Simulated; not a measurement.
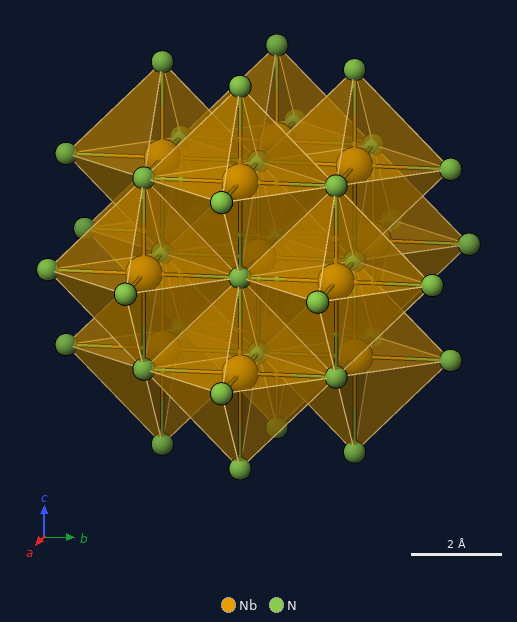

Fig. 1: The structure (polyhedral view of the cell 4 times as large as that of the calculation, set on its symmetry axes, seen slightly off an axis; polyhedra are completed across the faces of the cell).

**Run report: NbN, single-point calculation**

System: NbN (Fm-3m, 2 atoms in the cell).
Method: DFT, PBE, plane waves, PAW, no spin polarisation.

The structure derives from an entry of the Crystallography Open Database.

Input:
```yaml
crystal:
  lattice:
    - [0.0, 2.1945, 2.1945]
    - [2.1945, 0.0, 2.1945]
    - [2.1945, 2.1945, 0.0]
  atoms:
    - { symbol: Nb, position: [0.5, 0.5, 0.5] }
    - { symbol: "N", position: [0.0, 0.0, 0.0] }
basis:
  ecutwfc: 240.0
kpoints:
  mp_grid: { grid: [8, 8, 8] }
hamiltonian:
  xc: pbe
scf:
  occupations: { method: gaussian, width: 0.1 }
output:
  forces: true
  stress: true
  eigenvalues: true
```

Run on 1 thread of AMD EPYC (Zen 3), 189 GiB of memory available, shared host.

Launched with:
```bash
dft run input.yaml --threads 1 --pin off --max-ram 2560MiB --backend cpu --events-out ev --progress --plain --runs-dir out
```

What the program printed:
```
Warning: basis.ecutwfc = 240 eV is below the records' recommended 420 eV, and the density's cutoff is lower with it unless basis.ecutrho_ratio is high enough to keep the records' density cutoff: compare with a run at a higher cutoff
Engine: dft, x86_64-unknown-linux-gnu
Pseudopotentials: kind: paw
Pseudopotential: Nb, paw, valence charge 13, recommended cutoff 420 eV (normal), Nb.paw
Pseudopotential: N, paw, valence charge 5, recommended cutoff 420 eV (normal), N.paw
Functional definition: PBE
  parameter kappa = 0.804
  parameter beta = 0.06672455060314922
  exchange = pbe_x(kappa = kappa, mu = beta*pi^2/3)
  correlation = pbe_c(beta = beta)
Crystal: 2 atoms, lattice volume = 21.137 Å³
Basis set: ecut = 240 eV, 169 PW (Γ), exchange–correlation on 32×32×32 points (8 copies of the dense FFT grid, shifted against one another)
Bands: 13, of which v1, the nominal top of the filled ones, is band 9 counted from 1 (8 counted from 0)
Symmetry: 48 space group operations
Space group: Fm-3m (ITA 225), of the structure as read, at distance tolerance 2.8e-5 Å
k-points: 29 of 512
Non-local potential: Nb, projectors of the file, l = 0: 3, l = 1: 2, l = 2: 2, l = 3: 1
Non-local potential: N, projectors of the file, l = 0: 2, l = 1: 2, l = 2: 1
PAW form: soft (Blöchl's): semilocal exchange-correlation on the pseudo side does not see the compensation charge
PAW one-centre angular grid: Nb, 590 points (default); XC on 64 Gauss nodes
PAW one-centre angular grid: N, 110 points (default); XC on 64 Gauss nodes
Initial density: superposition of atomic densities (neutral atoms: chi_scale 0, normalization atom), corrected by the library's trained network
Initial wavefunctions: pseudopotential atomic-orbital guess
Functional: x = pbe(κ = 0.804, μ = 0.2195149727645171), c = pbe(β = 0.06672455060314922)
SCF iter   1: F=—  HF=-4936.374168 eV  |F-HF|=—  |Δ(HF+E_count)|=         —  Δρ=4.02e-2  dr2=1.38e-1  ethr=1.77e-3  ⟨swp⟩=5.0  Hψ=4067  notcnv=0
automatic band count: the SCF goes on with 17 bands, as 13 were too few: the levels above may hold too much charge
preconditioner: auto → none  [metal: Δε(μ)=0.075 eV  Ē_g=15.061 eV  σ=0.100 eV  W_gap=0.37  n_scr=8 (ndim 8)  ℏωp=25.5 eV  f_vac=0.000  D(μ)=1.62/eV (n_scr^D=14)  sad-step TF]
SCF iter   2: F=—  HF=-4936.352867 eV  |F-HF|=—  |Δ(HF+E_count)|=   2.13e-2  Δρ=2.13e-2  dr2=4.01e-2  ethr=7.68e-4  ⟨swp⟩=1.9  Hψ=825  notcnv=0  defer=33
SCF iter   3: F=—  HF=-4936.345733 eV  |F-HF|=—  |Δ(HF+E_count)|=   7.13e-3  Δρ=9.68e-4  dr2=1.33e-4  ethr=2.23e-4  ⟨swp⟩=2.0  Hψ=691  notcnv=0  defer=34
SCF iter   4: F=—  HF=-4936.345767 eV  |F-HF|=—  |Δ(HF+E_count)|=   3.36e-5  Δρ=1.06e-4  dr2=1.50e-6  ethr=7.40e-7  ⟨swp⟩=2.4  Hψ=649  notcnv=0  defer=34
SCF iter   5: F=—  HF=-4936.345699 eV  |F-HF|=—  |Δ(HF+E_count)|=   6.82e-5  Δρ=1.93e-5  dr2=2.01e-8  ethr=8.32e-9  ⟨swp⟩=2.0  Hψ=687  notcnv=0  defer=34
SCF iter   6: F=-4936.345699 eV  HF=-4936.345699 eV  |F-HF|=3.38e-10  |Δ(HF+E_count)|=   1.23e-8  Δρ=3.11e-6  dr2=1.05e-9  ethr=1.11e-10  ⟨swp⟩=5.6  Hψ=1892  notcnv=0
SCF 1 converged in 6 iterations: F = -4936.345699 eV  dr2 = 1.05e-9
  greatest PAW one-centre occupation: 1.009 electrons in one spin orbital (limit 2), on the Nb atom at site 0 (counted from 0), in its partial waves of l = 1
SCF converged after 6 iterations
Free energy (F): -4936.345699 eV
Harris-Foulkes:  -4936.345699 eV  (|F-HF|=3.38e-10)
Internal energy: -4936.339275 eV  (E = F + TS)
E sigma→0 (E₀):  -4936.342487 eV
Entropy (-TS):   -0.006424 eV (-3.212 meV/atom)
Fermi energy:    20.739101 eV
--- Per-component energies (eV) ---
  E_band       = -9.611101
  E_kinetic    = 532.365424
  E_local      = -714.120742  (includes V_loc(G=0)·N_el)
  E_nonlocal   = 157.684334
  E_hartree    = 215.594309
  E_xc         = -238.740714
  E_vxc        = -293.617662  (∫ρ·V_xc dr)
  E_paw        = -3197.634653  (= ΣΔE_a)
  E_vpaw       = -123.112329  (= ΣTr[D̂ρ^β])
  E_aug_tail   = 0.001158  (compensation charges beyond the density's cutoff)
  E_ewald      = -1691.488391
  E_smearing   = -0.006424  (= −TS)
  E_closure    = 0.000000  (closes the sum)
  Σ components = -4936.345699   (vs F -4936.345699, Δ=0.00e0)
--- Forces (eV/Å), atoms counted from 1 ---
  atom   1  Nb     0.00000000    -0.00000000     0.00000000
  atom   2  N     -0.00000000    -0.00000000    -0.00000000
  max |Σ_I F_I| component: 1.66e-29 eV/Å
--- Stress (GPa, compression-positive) ---
        0.647368      -0.000000       0.000000
       -0.000000       0.647368      -0.000000
       -0.000000       0.000000       0.647368
  P = ⅓ Tr σ = 0.6474 GPa (6.474 kbar)
--- Band table (eV; the first three rows and the last of 29) ---
  k-point 0: bands = ["-35.8965", "-11.4769", "-11.4769", "-11.4769", "2.8518", "17.4659", "17.4659", "17.4659", "18.6929", "18.6929", "18.6929", "20.5545", "20.5545", "23.7821", "30.1116", "43.5475", "43.5475"]
  k-point 1: bands = ["-35.8773", "-11.6461", "-11.4903", "-11.4903", "3.1812", "15.9717", "16.3363", "16.3363", "19.1656", "19.1656", "19.3399", "21.9438", "21.9438", "24.6804", "31.0775", "41.0472", "41.7952"]
  k-point 2: bands = ["-35.8297", "-12.0311", "-11.5198", "-11.5198", "4.0032", "13.8513", "14.9231", "14.9231", "20.2165", "20.2165", "20.2302", "24.3480", "24.3480", "26.2605", "32.7761", "38.1561", "38.1561"]
  k-point 28: bands = ["-35.7170", "-12.0733", "-12.0733", "-11.8462", "4.1648", "14.1020", "14.7194", "14.7194", "20.5898", "20.5898", "23.5386", "24.1046", "25.2830", "32.6099", "32.7941", "32.7941", "36.9294"]
```

Summary:

- outcome: converged
- space group (tolerance 0.01 Å): Fm-3m (225)
- electrons treated: 18
- free energy: −4936.3457 eV
- Fermi energy: 20.739 eV
- gap on the k-point mesh: none (metallic)
- pressure: 0.65 GPa
- largest force (length of the vector): under 0.001 eV/Å
- wall time: 2 s
- peak memory: 0.28 GiB

Notes:

These settings are looser than, or depart from, a standard set-up, so the numbers are not reference values for this system. The k-point mesh is coarse (a preliminary or cheap run), so energies and forces are approximate. Warnings of the run: the cutoff is below the recommended one.
